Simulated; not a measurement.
Single-point calculation of SnO$_{2}$

- system: SnO$_{2}$ (12 atoms in the cell)
- method: DFT, PBE, plane waves, PAW, no spin polarisation

The structure derives from a Materials Project entry. Figures and captions count atoms from 1; the log counts them from 0 in places.

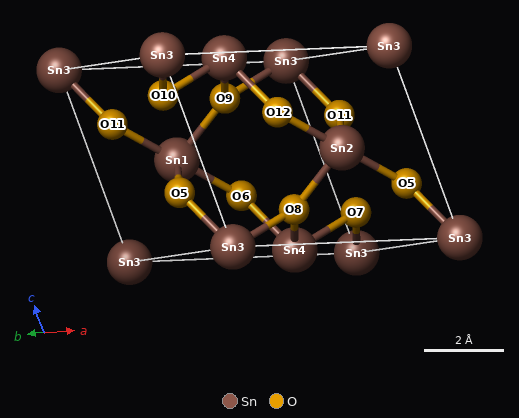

**Figure 1.** The structure as given in the input (ball-and-stick view of the cell of the calculation, seen at an oblique angle; atoms are numbered from 1 in the order of the input). Near neighbours in the crystal (not all of them lie inside the picture): Sn has 6 O at 2.09 Å; O has 3 Sn at 2.09 Å.

### The input
```yaml
crystal:
  lattice:
    - [-4.8265176513, 0.0, 3.2381666488]
    - [4.8265176513, 0.0, 3.2381666488]
    - [0.0, 4.8283676149, -3.2381666488]
  atoms:
    - { symbol: Sn, position: [0.25, 0.75, 0.5] }
    - { symbol: Sn, position: [0.75, 0.25, 0.5] }
    - { symbol: Sn, position: [1.0, 0.0, 0.0] }
    - { symbol: Sn, position: [0.5, 0.5, 0.0] }
    - { symbol: O, position: [8.26907e-05, 0.3065789387, 0.3066616294] }
    - { symbol: O, position: [0.5000826907, 0.8065789387, 0.3066616294] }
    - { symbol: O, position: [0.9434210613, 0.7499173093, 0.1933383706] }
    - { symbol: O, position: [0.4434210613, 0.2499173093, 0.1933383706] }
    - { symbol: O, position: [0.5565789387, 0.7500826907, 0.8066616294] }
    - { symbol: O, position: [0.0565789387, 0.2500826907, 0.8066616294] }
    - { symbol: O, position: [0.9999173093, 0.6934210613, 0.6933383706] }
    - { symbol: O, position: [0.4999173093, 0.1934210613, 0.6933383706] }
basis:
  ecutwfc: 420
kpoints:
  mp_grid: { grid: [3, 3, 3] }
hamiltonian:
  xc: pbe
scf:
  occupations: { method: gaussian, width: 0.1 }
output:
  forces: true
  eigenvalues: true
  stress: true
```

Machine: 2 threads of Arm Neoverse V2, 24 GiB of memory available, shared host.

Launched with:
```bash
dft run input.yaml --threads 2 --pin off --max-ram 5120MiB --backend cpu --events-out ev --progress --plain --runs-dir out
```

### The program's output
```
Engine: dft, aarch64-unknown-linux-gnu
Pseudopotentials: kind: paw
Pseudopotential: Sn, paw, valence charge 14, recommended cutoff 420 eV (normal), Sn.paw
Pseudopotential: O, paw, valence charge 6, recommended cutoff 420 eV (normal), O.paw
Functional definition: PBE
  parameter kappa = 0.804
  parameter beta = 0.06672455060314922
  exchange = pbe_x(kappa = kappa, mu = beta*pi^2/3)
  correlation = pbe_c(beta = beta)
Crystal: 12 atoms, lattice volume = 150.926 Å³
Basis set: ecut = 420 eV, 2975 PW (Γ), exchange–correlation on 80×80×80 points (8 copies of the dense FFT grid, shifted against one another)
Bands: 64, of which v1, the nominal top of the filled ones, is band 52 counted from 1 (51 counted from 0)
Symmetry: 16 space group operations
Space group: Pnnm (ITA 58), of the structure as read, at distance tolerance 5.3e-5 Å
k-points: 8 of 27
Non-local potential: Sn, projectors of the file, l = 0: 2, l = 1: 2, l = 2: 2, l = 3: 2
Non-local potential: O, projectors of the file, l = 0: 2, l = 1: 2, l = 2: 1
PAW form: soft (Blöchl's): semilocal exchange-correlation on the pseudo side does not see the compensation charge
PAW one-centre angular grid: Sn, 590 points (default); XC on 64 Gauss nodes
PAW one-centre angular grid: O, 110 points (default); XC on 64 Gauss nodes
Initial density: superposition of atomic densities (neutral atoms: chi_scale 0, normalization atom), corrected by the library's trained network
Initial wavefunctions: pseudopotential atomic-orbital guess
Functional: x = pbe(κ = 0.804, μ = 0.2195149727645171), c = pbe(β = 0.06672455060314922)
SCF iter   1: F=—  HF=-28635.921611 eV  |F-HF|=—  |Δ(HF+E_count)|=         —  Δρ=1.30e-3  dr2=1.09e-3  ethr=1.77e-3  ⟨swp⟩=6.0  Hψ=2108  notcnv=0  defer=17
preconditioner: auto → Resta (q_TF=auto, 2.564 Å⁻¹)  ε∞=3.6  [insulator: Δε(μ)=0.682 eV  Ē_g=19.253 eV  σ=0.100 eV  W_gap=1.00  n_scr=42 (ndim 8)  ℏωp=30.8 eV  f_vac=0.038  D(μ)=0.00/eV (n_scr^D=0)  ε∞_Penn≈3.6]
SCF iter   2: F=—  HF=-28635.925116 eV  |F-HF|=—  |Δ(HF+E_count)|=   3.50e-3  Δρ=6.70e-4  dr2=2.92e-4  ethr=1.05e-6  ⟨swp⟩=2.4  Hψ=1016  notcnv=0  defer=22
SCF iter   3: F=—  HF=-28635.925559 eV  |F-HF|=—  |Δ(HF+E_count)|=   4.42e-4  Δρ=3.21e-4  dr2=8.22e-5  ethr=2.81e-7  ⟨swp⟩=2.1  Hψ=679  notcnv=0
automatic band count: iteration 3 solves 60 bands in place of 64: the levels show a gap, and the empty bands left out lie too high to hold charge; the band table lists the bands solved (type scf.n_extra_bands for more)
SCF iter   4: F=—  HF=-28635.925757 eV  |F-HF|=—  |Δ(HF+E_count)|=   1.99e-4  Δρ=5.84e-5  dr2=5.52e-6  ethr=7.90e-8  ⟨swp⟩=2.0  Hψ=681  notcnv=0
SCF iter   5: F=—  HF=-28635.925760 eV  |F-HF|=—  |Δ(HF+E_count)|=   2.19e-6  Δρ=1.10e-5  dr2=1.19e-7  ethr=5.30e-9  ⟨swp⟩=2.6  Hψ=738  notcnv=0
SCF iter   6: F=-28635.925760 eV  HF=-28635.925760 eV  |F-HF|=8.73e-10  |Δ(HF+E_count)|=   3.06e-7  Δρ=2.74e-6  dr2=8.43e-9  ethr=9.62e-11  ⟨swp⟩=8.9  Hψ=1930  notcnv=0
SCF 1 converged in 6 iterations: F = -28635.925760 eV  dr2 = 8.43e-9
  greatest PAW one-centre occupation: 0.996 electrons in one spin orbital (limit 2), on the Sn atom at site 1 (counted from 0), in its partial waves of l = 2
```

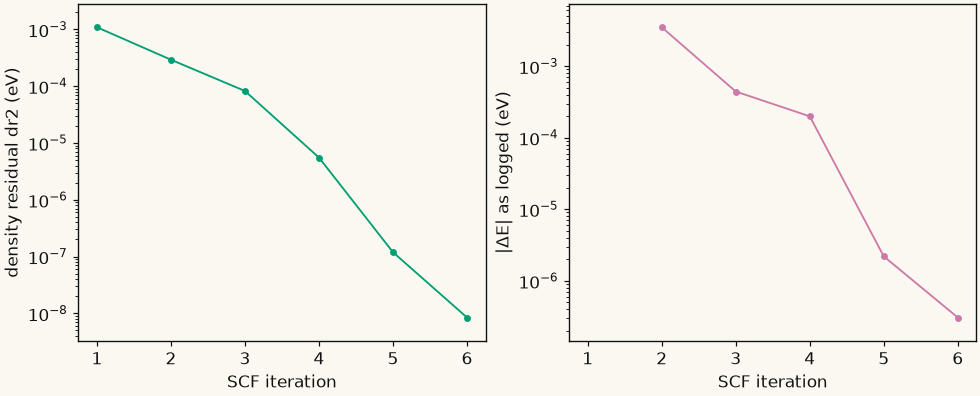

**Figure 2.** Convergence of the self-consistent field: density residual dr2 and size of the energy change against the SCF iteration. The residual falls at every step.

```
SCF converged after 6 iterations
Free energy (F): -28635.925760 eV
Harris-Foulkes:  -28635.925760 eV  (|F-HF|=8.73e-10)
Internal energy: -28635.925760 eV  (E = F + TS)
E sigma→0 (E₀):  -28635.925760 eV
Entropy (-TS):   -0.000000 eV (-0.000 meV/atom)
Fermi energy:    9.083341 eV
--- Per-component energies (eV) ---
  E_band       = -309.426562
  E_kinetic    = 2155.989499
  E_local      = -5927.188562  (includes V_loc(G=0)·N_el)
  E_nonlocal   = 267.702572
  E_hartree    = 3047.986731
  E_xc         = -2106.412646
  E_vxc        = -1123.231433  (∫ρ·V_xc dr)
  E_paw        = -17856.830079  (= ΣΔE_a)
  E_vpaw       = -1778.690327  (= ΣTr[D̂ρ^β])
  E_aug_tail   = 0.019732  (compensation charges beyond the density's cutoff)
  E_ewald      = -8217.193007
  E_smearing   = -0.000000  (= −TS)
  E_closure    = 0.000000  (closes the sum)
  Σ components = -28635.925760   (vs F -28635.925760, Δ=0.00e0)
--- Forces (eV/Å), atoms counted from 1 ---
  atom   1  Sn     0.00000000     0.00000000     0.00000000
  atom   2  Sn     0.00000000     0.00000000     0.00000000
  atom   3  Sn    -0.00000000    -0.00000000    -0.00000000
  atom   4  Sn    -0.00000000    -0.00000000    -0.00000000
  atom   5  O      0.00358017     0.00342930     0.00000000
  atom   6  O      0.00358017     0.00342930     0.00000000
  atom   7  O      0.00358017    -0.00342930     0.00000000
  atom   8  O      0.00358017    -0.00342930     0.00000000
  atom   9  O     -0.00358017     0.00342930    -0.00000000
  atom  10  O     -0.00358017     0.00342930    -0.00000000
  atom  11  O     -0.00358017    -0.00342930    -0.00000000
  atom  12  O     -0.00358017    -0.00342930    -0.00000000
  max |Σ_I F_I| component: 3.90e-18 eV/Å
--- Stress (GPa, compression-positive) ---
       -0.030368      -0.000000       0.000000
       -0.000000      -0.053870       0.000000
        0.000000       0.000000      -0.136282
  P = ⅓ Tr σ = -0.0735 GPa (-0.735 kbar)
--- Band table (eV; the first three rows and the last of 8) ---
  k-point 0: bands = ["-12.2989", "-12.0926", "-12.0926", "-11.6705", "-11.6705", "-11.6419", "-11.4422", "-11.4161", "-11.4161", "-11.3435", "-11.3173", "-11.3098", "-11.3098", "-11.2624", "-11.2624", "-11.2485", "-11.2194", "-11.2194", "-11.2162", "-11.2162", "-9.9077", "-8.1966", "-8.1958", "-8.1953", "-8.1953", "-6.9831", "-6.9831", "-6.6806", "0.7847", "1.0083", "1.0083", "3.9738", "3.9738", "4.8505", "4.8523", "4.9735", "5.8427", "6.2379", "6.2379", "6.3183", "6.3183", "6.7641", "6.7765", "7.4938", "7.4945", "7.8296", "7.8296", "7.9664", "7.9664", "8.0074", "8.0088", "8.7442", "9.4225", "13.1061", "13.1061", "14.4466", "14.8201", "14.8224", "17.3687", "17.3687"]
  k-point 1: bands = ["-12.2096", "-12.2096", "-12.1542", "-11.8137", "-11.4830", "-11.4830", "-11.4381", "-11.4122", "-11.4113", "-11.4112", "-11.3122", "-11.3122", "-11.2982", "-11.2637", "-11.2616", "-11.2616", "-11.2218", "-11.2217", "-11.2130", "-11.2130", "-9.5789", "-8.7548", "-8.4839", "-8.4839", "-7.7160", "-6.9378", "-6.7904", "-6.7904", "1.5017", "1.6120", "1.6120", "3.3475", "3.8357", "3.8357", "4.7034", "4.7034", "5.3246", "5.3490", "6.2179", "6.3757", "6.5846", "7.1215", "7.2225", "7.2225", "7.5231", "7.5485", "7.7821", "7.7821", "7.8542", "7.8542", "8.0667", "8.3302", "11.4086", "13.5961", "14.0740", "14.0740", "15.2863", "15.4350", "16.7950", "16.7950"]
  k-point 2: bands = ["-12.1343", "-12.0956", "-11.9494", "-11.7591", "-11.7225", "-11.6157", "-11.5309", "-11.5231", "-11.3962", "-11.3521", "-11.3099", "-11.3003", "-11.2923", "-11.2884", "-11.2694", "-11.2691", "-11.2610", "-11.2562", "-11.2422", "-11.2417", "-9.5765", "-8.6918", "-8.1586", "-8.0164", "-7.8767", "-7.2787", "-6.9639", "-6.8673", "1.1606", "1.4948", "1.9392", "3.8438", "4.3530", "4.6567", "4.6688", "4.9728", "5.1138", "5.3068", "5.8184", "6.0055", "6.1089", "6.5150", "6.8220", "7.2058", "7.4831", "7.4948", "7.6573", "7.7467", "7.9075", "7.9993", "8.0872", "8.4485", "11.5860", "13.3323", "13.8621", "14.5120", "16.0705", "16.1171", "17.0210", "17.6767"]
  k-point 7: bands = ["-12.2064", "-12.1115", "-12.0852", "-11.9461", "-11.6615", "-11.4718", "-11.4283", "-11.4175", "-11.4168", "-11.4120", "-11.3129", "-11.3112", "-11.2873", "-11.2700", "-11.2658", "-11.2631", "-11.2214", "-11.2203", "-11.2173", "-11.2155", "-9.1843", "-8.5321", "-8.3083", "-8.2815", "-8.2737", "-7.3691", "-6.9309", "-6.7725", "1.5036", "2.0117", "2.2400", "3.4712", "3.8016", "4.3799", "4.4681", "4.9472", "5.5781", "5.5874", "5.8789", "6.0403", "6.1836", "6.6130", "7.0646", "7.3364", "7.4058", "7.4067", "7.4412", "7.5065", "7.5174", "7.6681", "7.9271", "8.0910", "12.3063", "13.3429", "14.1235", "14.5946", "15.7096", "15.7279", "16.6406", "18.3776"]
```

### Results in brief

- outcome: converged
- space group (tolerance 0.01 Å): P4₂/mnm (136)
- electrons treated: 104
- free energy: −28635.9258 eV
- Fermi energy: 9.083 eV
- gap on the k-point mesh: 0.68 eV
- pressure: −0.07 GPa
- largest force (length of the vector): 0.005 eV/Å
- wall time: 1.9 s (CPU time 3.6 s)
- peak memory: 0.44 GiB

Settings chosen away from the usual ones: kpoints.mp_grid.grid set to [3, 3, 3] (from [8, 8, 8]). These settings are looser than, or depart from, a standard set-up, so the numbers are not reference values for this system.
